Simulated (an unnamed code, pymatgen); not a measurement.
# Lattice constants of AuTe₂: measured and computed

Calaverite (AuTe₂) in the monoclinic space group C2/m, a = 7.189 Å, b = 4.407 Å, c = 5.069 Å and β = 90.0°, as measured (doi:10.1107/S0108768192007286). The cell and the atoms were relaxed at zero pressure with five functionals in the unnamed code.

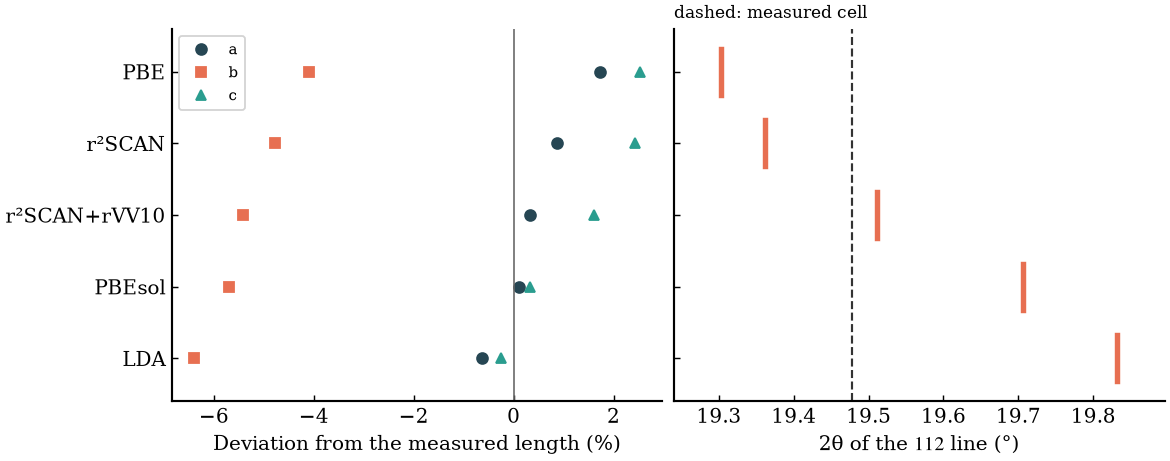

The volume deviates by −7.2 % with LDA, the smallest cell, to +0.0 % with PBE, the largest. LDA, PBEsol and PBE follow in their usual order: LDA binds most strongly, PBE least. The dispersion correction in r²SCAN+rVV10 makes the cell's volume 2.0 % smaller than with r²SCAN alone. In a powder pattern that matters: with Mo Kα radiation (0.7107 Å) the (112) line stands at 19.48° for the measured cell and between 19.30° and 19.83° for the computed ones. The computed cells leave out thermal expansion and zero-point motion, which usually make a real cell slightly larger; the temperature of the measurement isn't recorded.

| functional | a (Å) | b (Å) | c (Å) | volume (%) |
| --- | --- | --- | --- | --- |
| measured | 7.189 | 4.407 | 5.069 |  |
| LDA | 7.144 | 4.125 | 5.056 | −7.2 |
| PBEsol | 7.197 | 4.156 | 5.085 | −5.3 |
| r²SCAN+rVV10 | 7.212 | 4.169 | 5.150 | −3.6 |
| r²SCAN | 7.251 | 4.197 | 5.192 | −1.6 |
| PBE | 7.314 | 4.227 | 5.197 | +0.0 |

Run times and hardware (Te2Au), all on 4 threads of Arm Neoverse V2, shared host:

| program | run | level | atoms | k-mesh | cutoff | wall time |
| --- | --- | --- | --- | --- | --- | --- |
| pymatgen | X-ray powder pattern | – | – | – | – | 1.5 s |
| unnamed code | cell relaxation | PBEsol | 3 | 9×9×7 | 420 eV | 41 s |
| unnamed code | cell relaxation | PBE | 3 | 9×9×7 | 420 eV | 35 s |
| unnamed code | cell relaxation | LDA | 3 | 9×9×7 | 420 eV | 29 s |
| unnamed code | cell relaxation | r2SCAN | 3 | 9×9×7 | 500 eV | 91 s |
| unnamed code | cell relaxation | r2SCAN+rVV10 | 3 | 9×9×7 | 500 eV | 2.2 min |
